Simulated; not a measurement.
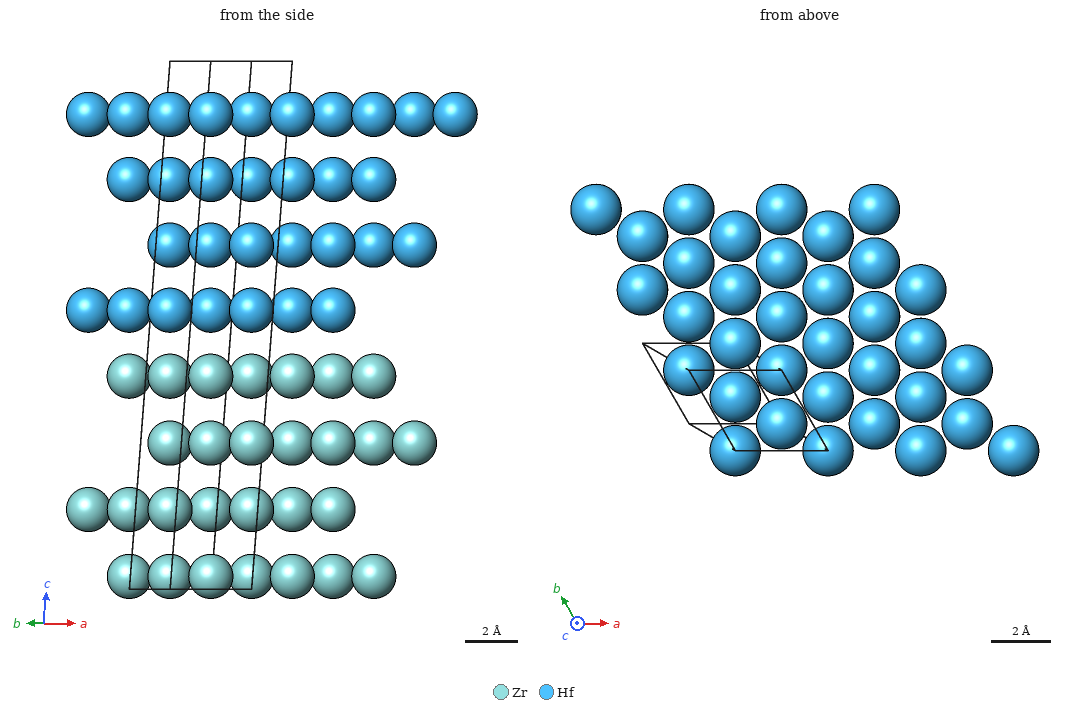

A spheres-only picture of a periodic stack of two materials, seen from the side and from above; the box is the simulation cell in a reduced setting, and 3×3 cells are drawn in the plane (a layer on the cell's face shows at both ends).

Question: Name the layers and the planes on which they meet.

Answer: Zr (1 1 1) (Fm-3m, 4 atoms) and Hf (1 1 1) (Fm-3m, 4 atoms).

Question: Give the in-plane cell and the period of the stack.

Answer: The in-plane vectors are 3.16 and 3.16 Å long, those of Zr, to which Hf is strained; the stack repeats after 20.4 Å.

The atoms and the stacking vector were relaxed with DFT PBEsol, scalar-relativistic, plane waves, PAW, the in-plane cell held. The two parents, named as they started, are listed structures, not always the stable forms, and thin layers can change their stacking on relaxation.

The PBEsol cell relaxation behind this (8 atoms in its input) took 5 min on one thread (processor not recorded). The program was a development build.
